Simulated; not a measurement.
# Lattice dynamics of EuSe (Fm-3m), part 3 of 3

Aim: the vibrations of EuSe (Fm-3m), their spectra, and whether the structure is stable.

DFT PBEsol+U, scalar-relativistic, plane waves, PAW.

So far. Step 8 (Relaxing to small forces for the phonons): The forces vanish by symmetry and the pressure is -0.008 GPa, within the tolerances set. The cell now holds 28.45 Å³/atom. Step 9 (Zone-centre response): Before it was imposed, the acoustic sum rule was missed by 6.3e-5 eV/Å² and the charge sum rule by 9.2e-4 e. Small misses are needed for a sound result but don't prove that mesh and cutoff are converged. The lowest optical mode is real, 124 cm⁻¹. The relaxed cell has a = 6.105 Å (conventional setting).

### 10. The dispersion

Stability and thermal properties need the whole zone. Linear response on a 4×4×4 q mesh gives force constants as far as a supercell of that size would, and the tensors from the zone-centre run are typed in so that the long-range dipole term is interpolated apart.

File input.yaml:

```yaml
crystal:
  lattice:
    - [0.0, 3.0526493535, 3.0526493535]
    - [3.0526493535, 0.0, 3.0526493535]
    - [3.0526493535, 3.0526493535, 0.0]
  atoms:
    - { symbol: Eu, position: [0.0, 0.0, 0.0], spin: 7.56 }
    - { symbol: Se, position: [0.5, 0.5, 0.5] }
kpoints:
  mp_grid: { grid: [8, 8, 8] }
hamiltonian:
  xc: pbesol
  hubbard: { sites: [{ species: Eu, l: f, u_eff: 6.0 }] }
scf:
  occupations: { method: gaussian, width: 0.02 }
  convergence: { dr2_threshold: 1.0e-10 }
output:
  eigenvalues: true
  populations: true
magnetization:
  spin_polarized: true
phonons:
  method: dfpt
  qmesh: [4, 4, 4]
  temperatures: { t_max: 1000, t_step: 50 }
  qpath:
    path:
      - [[0.0, 0.0, 0.0], [0.5, 0.0, 0.5], [0.625, 0.25, 0.625]]
      - [[0.375, 0.375, 0.75], [0.0, 0.0, 0.0], [0.5, 0.5, 0.5], [0.5, 0.25, 0.75], [0.5, 0.0, 0.5]]
    npoints: 10
  non_analytic_term:
    high_frequency_dielectric_tensor: [[7.4441, 0.0, 0.0], [0.0, 7.4441, 0.0], [0.0, 0.0, 7.4441]]
    born_effective_charges:
      - { species: Eu, tensor: [[2.5944, 0.0, 0.0], [0.0, 2.5944, 0.0], [0.0, 0.0, 2.5944]] }
      - { species: Se, tensor: [[-2.5944, 0.0, 0.0], [0.0, -2.5944, 0.0], [0.0, 0.0, -2.5944]] }
    source: "zone-centre run at this cell"
```

Run with:

```console
$ dft run input.yaml --threads 4 --pin off --max-ram 14336MiB --backend cpu --events-out ev --progress --plain --runs-dir out
```

Numbers of over 12 decimals in the logs are rounded to 6 here.

Log:

```text
[...]
Crystal: 2 atoms, lattice volume = 56.893 Å³
Basis set: ecut = 420 eV, 1139 PW (Γ), exchange–correlation on 60×60×60 points (8 copies of the dense FFT grid, shifted against one another)
Bands: 27, of which v1, the nominal top of the filled ones, is band 17 counted from 1 (16 counted from 0)
Symmetry: 48 space group operations
[...]
k-points: 29 of 512
[...]
SCF 1 converged in 6 iterations: F = -14092.493673 eV  dr2 = 4.71e-12
[...]
Bands: 25, of which v1, the nominal top of the filled ones, is band 17 counted from 1 (16 counted from 0)
k-points: 59 of 512 (irreducible under 8 space group operations, time reversal used)
[...]
SCF iter   3: F=-14092.493673 eV  HF=-14092.493673 eV  |F-HF|=3.64e-11  |Δ(HF+E_count)|=  9.09e-12  Δρ=2.11e-7 (↑1.94e-7 ↓2.11e-7)  dr2=9.91e-12  dr2_m=1.99e-11  M=7.000 μB ∫|m|=7.142 μB  ethr=1.00e-12  ⟨swp⟩=4.9  Hψ=12607  notcnv=0
SCF 2 converged in 3 iterations: F = -14092.493673 eV  dr2 = 9.91e-12
[...]
DFPT response loops at q = (0, 0, 0) (fractional): preconditioner auto → none (the input reference at scf.mixing.eps_inf says where Resta's filter doesn't serve); β = 0.30; Anderson in place of MSR1
[...]
SCF converged after 3 iterations
Magnetization: 7.0000 μB (20.0000 up, 13.0000 down)
Absolute magnetization: 7.1371 μB (∫|ρ↑−ρ↓|, with the PAW one-centre terms)
[...]
Per-site moments (μB) at R_I (Å): [(6.876562, 1.259218), (-0.065928, 1.259218)]
Free energy (F): -14092.493673 eV
[...]
Internal energy: -14092.493673 eV  (E = F + TS)
E sigma→0 (E₀):  -14092.493673 eV
Fermi energy:    10.006268 eV
[...]
--- Band table (eV; the first three rows and the last of 118) ---
  k-point 0 ↑: bands = [... 13 lower, 8.3601, 8.5451, 8.5451, 8.5451, 9.7723, 9.7723, 9.7723, 11.6606, ... 4 higher]
  k-point 1 ↑: bands = [... 13 lower, 8.3719, 8.5236, 8.5236, 8.5459, 9.2161, 9.4345, 9.4345, 12.0433, ... 4 higher]
  k-point 2 ↑: bands = [... 13 lower, 8.3957, 8.4760, 8.4760, 8.5477, 8.7455, 8.9128, 8.9128, 12.3544, ... 4 higher]
  k-point 58 ↓: bands = [... 13 lower, 13.3923, 13.3923, 15.0847, 15.8027, 16.7945, 18.7545, 18.7545, 19.0324, ... 4 higher]
Occupation matrices written to <dir>
--- Phonons (Γ-DFPT): 2 representative perturbations + reference (Σ response iterations 18) ---
  ASR residual: 6.326e-5 → 0.000e0 eV/Å²; symmetrization residual: 1.832e-11 eV/Å²
  ASR residual per site (eV/Å²): 6.33e-5 4.00e-5
  Γ frequencies (cm⁻¹): 0.00 0.00 0.00 124.43 124.43 124.43
--- Phonons (arbitrary-q DFPT): 8 irreducible q on the 4×4×4 mesh ---
  q = [0.0000, 0.0000, 0.0000] (star 1, of the zone-centre solve; hermiticity 6.00e-13, symmetrization 6.19e-12): -0.00 -0.00 0.00 124.43 124.43 124.43
  q = [0.0000, 0.0000, 0.2500] (star 8, 2 solved perturbations in 288 linear systems a pass and spin channel, the states on 120 of 512 k-point pairs; hermiticity 1.24e-9, symmetrization 2.56e-12): 54.14 54.14 76.94 125.87 125.87 169.12
[...]
sum rule: each row above includes the acoustic sum rule's correction from the zone centre's row sums; it moved no ω² by more than (0.37 cm⁻¹)²
  mesh force constants: q→R imaginary residual 3.91e-18; ASR residual 6.326e-5 → 0.000e0 eV/Å²; symmetrization residual 2.665e-15 eV/Å²
  interpolated dispersion: 63 rows × 6 modes
  density of states and harmonic sums: on the 20×20×20 q-mesh, interpolated from the force constants of a 4×4×4 supercell (with the dipole–dipole term of supplied tensors)
  largest difference from the sums on the solved wave vectors: F 1.36e-2 eV, S 1.77e-5 and C_V 4.00e-6 eV/K
  zero-point energy: 0.039501 eV/cell   skipped modes (ω ≤ 0): 3   left out of the sums: 6.25e-5 of the cell's modes: C_V's classical limit lies that fraction below 3 k_B per atom; for a crystal, a wire or a layer, F and S can be off by more, and a phonons.interpolated_qmesh denser along its periods is the remedy for the sampling
--- Löwdin populations: 2 sites ---
  site symbol       q [e]    m [muB]
     0     Eu     16.7438     7.0854
     1     Se     16.2287    -0.0911
  spilling = 0.000833 (of n_electrons = 33.000000)
```

It took 6.1 min on 4 threads of Arm Neoverse V2, shared host; peak memory 3.6 GiB; 22 min of CPU time.

This step gave:

- lowest frequency on the path: 0 cm⁻¹
- highest frequency on the path or at a solved wavevector: 174.7 cm⁻¹
- mean frequency: 106.2 cm⁻¹
- Debye temperature (second moment): 207 K
- logarithmic mean frequency: 99.9 cm⁻¹
- lowest mode on the q mesh (acoustic modes at Γ apart): 41.93 cm⁻¹
- zero-point energy per atom: 19.75 meV
- heat capacity at 300 K: 24.36 J/(mol atoms K)
- vibrational entropy at 300 K: 43.60 J/(mol atoms K)

Frequencies (cm⁻¹) solved at each irreducible wavevector; negative means imaginary. Frequencies by wavevector, by row:

```tsv
q in reciprocal lattice units	star	mode 1	mode 2	mode 3	mode 4	mode 5	mode 6
0 0 0	1	0	0	0	124.4	124.4	124.4
0 0 0.25	8	54.1	54.1	76.9	125.9	125.9	169.1
0 0 -0.5	4	79.4	79.4	122.5	122.5	126.6	148.6
0 0.25 0.25	6	41.9	41.9	94.1	129.2	129.2	149.4
0 0.25 -0.5	24	69.2	78.6	97.7	127	134.1	145.2
0 0.25 -0.25	12	61.5	78.9	109.3	122.7	135.8	147
0 -0.5 -0.5	3	57.9	57.9	85.8	129.7	129.7	142.2
0.25 -0.5 -0.25	6	74.5	74.5	95.8	130.2	138.5	138.5
```

Interpolated from a 4×4×4 q mesh, with the LO-TO term (at Γ the limit along the path; where Γ stands inside the path, tables give the limit on arrival). The phonon branches at the labelled points (cm⁻¹):

```tsv
point	branch 1	branch 2	branch 3	branch 4	branch 5	branch 6
Γ	0	0	0	124	124	175
X	58	58	86	130	130	142
U	72	80	89	126	140	140
jump to K	72	80	89	126	140	140
Γ	0	0	0	124	124	175
L	79	79	122	122	127	149
W	74	74	96	130	138	138
X	58	58	86	130	130	142
```

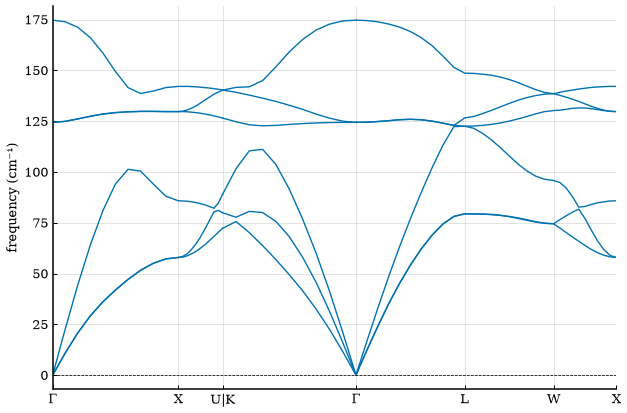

Phonon branches along the path.

The phonon density of states has structure finer than the step of the table below, so its rows give means over 10 cm⁻¹, whole bins alone (the curve runs from 1 to 175 cm⁻¹). Peaks (cm⁻¹: height): 79.0: 0.166, 101.0: 0.0525, 129.0: 0.192, 141.0: 0.117.

Tetrahedra on a 20×20×20 mesh, mean over bins of 2 cm-1. Interpolated from a 4×4×4 q mesh. The phonon density of states by wavenumber; means over each step:

```tsv
wavenumber (cm⁻¹)	phonon density of states (1/cm⁻¹/cell)
10	3.3e-4
20	0.00164
30	0.00451
40	0.0103
50	0.0209
60	0.0419
70	0.0612
80	0.0720
90	0.0218
100	0.0391
110	0.0225
120	0.0371
130	0.140
140	0.0713
150	0.0335
160	0.0144
170	0.00784
```

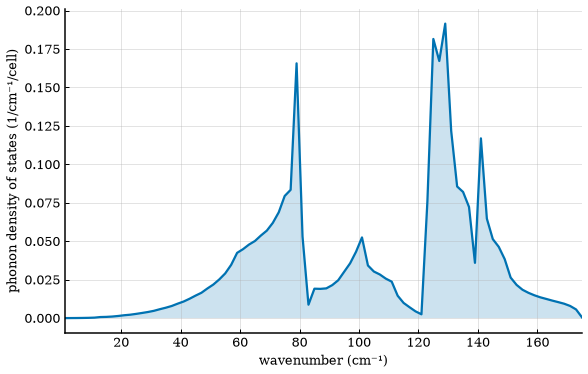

Phonon density of states against wavenumber.

The partial phonon density of states has structure finer than the step of the table below, so its rows give means over 20 cm⁻¹, whole bins alone (the curve runs from -10 to 190 cm⁻¹). Peaks (cm⁻¹: height): Eu 79.2: 0.0964, 99.3: 0.0377, 129.4: 0.0358; Se 126.9: 0.135.

Phonopy on the run's constants, 17x17x17 mesh, Gaussian sigma 2.0 cm-1. Interpolated from a 4×4×4 q mesh. Partial phonon density of states against wavenumber; means over each step; values in 1/cm⁻¹/cell:

```tsv
wavenumber (cm⁻¹)	Eu	Se
0	2.9e-5	1.5e-5
20	0.00131	6.4e-4
40	0.00778	0.00325
60	0.0310	0.00963
80	0.0504	0.00755
100	0.0264	0.00537
120	0.0151	0.0501
140	0.0138	0.0602
160	0.00368	0.0121
```

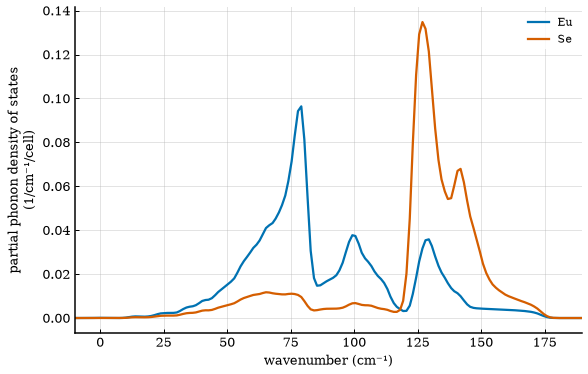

Partial phonon density of states against wavenumber.

Second derivatives of the energy by pair, one row for each kind of neighbour of each atom listed. Each entry sums the pair over the periodic images of the supercell that the q mesh stands for, and in a polar crystal it holds the long-range dipole part too. Force constants by pair, by row:

```tsv
atom	neighbour	distance (Å)	third of the trace (eV/Å²)	along the pair's line (eV/Å²)
Eu1	itself	0	4.83	–
Eu1	Se	3.053	-0.6321	-1.33
Eu1	Eu	4.317	-0.0608	-0.6042
Eu1	Se	5.287	-0.0133	0.108
Eu1	Eu	6.105	-0.095	-0.3053
Eu1	Se	6.826	0.0241	0.1229
Eu1	Eu	7.477	-0.0072	-0.0551
Se2	itself	0	4.679	–
Se2	Eu	3.053	-0.6321	-1.33
Se2	Se	4.317	-0.0455	-0.3303
Se2	Eu	5.287	-0.0133	0.108
Se2	Se	6.105	-0.0921	-0.2797
Se2	Eu	6.826	0.0241	0.1229
Se2	Se	7.477	-0.0061	-0.046
```

Harmonic thermodynamic functions per atom, from the density of states. Interpolated from a 4×4×4 q mesh. Thermodynamic functions, by row:

```tsv
T (K)	F_vib (meV/atom)	S (J/mol-atom/K)	C_V (J/mol-atom/K)
0	19.75	0	0
50	18.68	6.721	12.44
100	12.07	18.37	20.38
200	-15.72	33.84	23.66
300	-56.17	43.6	24.36
400	-105.2	50.64	24.61
500	-160.6	56.15	24.73
600	-221.2	60.66	24.79
700	-286.1	64.49	24.83
800	-354.7	67.81	24.86
900	-426.6	70.74	24.88
1000	-501.2	73.36	24.89
```

Harmonic mean-square displacement, third of the trace. Interpolated from a 4×4×4 q mesh. Mean square displacements, by row:

```tsv
T (K)	Eu1 U_eq (Å²)	Se2 U_eq (Å²)
0	0.00142	0.0019
100	0.00321	0.00339
300	0.00894	0.00888
600	0.01775	0.01751
```

Symmetry leaves 8 wavevectors to solve. The lowest mode among them, the acoustic zeros apart, lies at q = (0, 0.25, 0.25) and is real, 41.9 cm⁻¹.

### 11. Outcome

| Property | Result |
| --- | --- |
| space group after relaxation (within 0.01 Å) | Fm-3m |
| volume per atom | 28.4 Å³ |
| gap on the k-mesh | 0.468 eV |
| highest optical mode at the zone centre (no LO-TO term) | 124 cm⁻¹ |
| top of the zone-centre spectrum with the field | 175 cm⁻¹ |
| lowest optical zone-centre mode | 124 cm⁻¹ |
| mean high-frequency dielectric constant | 7.44 |
| mean static dielectric constant | 14.7 |
| largest Born charge (third of the trace) | 2.59 e |
| lowest mode on the q mesh (acoustic modes at Γ apart) | 41.9 cm⁻¹ |
| highest frequency on the path or at a solved wavevector | 175 cm⁻¹ |
| zero-point energy per atom | 19.8 meV |
| heat capacity at 300 K | 24.4 J/(mol atoms K) |
| vibrational entropy at 300 K | 43.6 J/(mol atoms K) |
| Debye temperature (second moment) | 207 K |
| imaginary modes on the 4×4×4 q mesh | none |
| net magnetic moment of the cell as run | 7 μB |

In words: The structure is a minimum as far as tested: no mode is imaginary at the 8 irreducible wavevectors of the 4×4×4 mesh, and the softest away from the acoustic zeros lies at 42 cm⁻¹. Without the field, the optical modes at Γ form one degenerate level at 124 cm⁻¹. The highest mode in this list at Γ, 124.4 cm⁻¹, has its largest share on Se (66 % of the kinetic energy). With the macroscopic field of the longitudinal modes the top of the zone-centre spectrum lies at 175 cm⁻¹, against 124 cm⁻¹ without it. Lattice motion raises the mean dielectric constant from 7.444 to 14.68. The strongest infrared line is at 124 cm⁻¹. With the field response the log warns that the k mesh is coarse for the force constants too, so the frequencies may not be converged. The magnetic state is the one that the run reached from its starting moments; a lower one was not ruled out. Spin-orbit coupling is left out, which can matter for the heavy elements here. These are harmonic frequencies at zero temperature: anharmonic shifts, linewidths and thermal expansion are left out.

[Logs are printed without paths, hosts, clocks, repeated set-up lines and the standing remarks that a program may print on its own settings, such as how far it seeks lower states.]

[Hosts, paths, dates, database ids (printed as entryN), source tags and the programs' standing remarks are cut or masked in the printed files.]
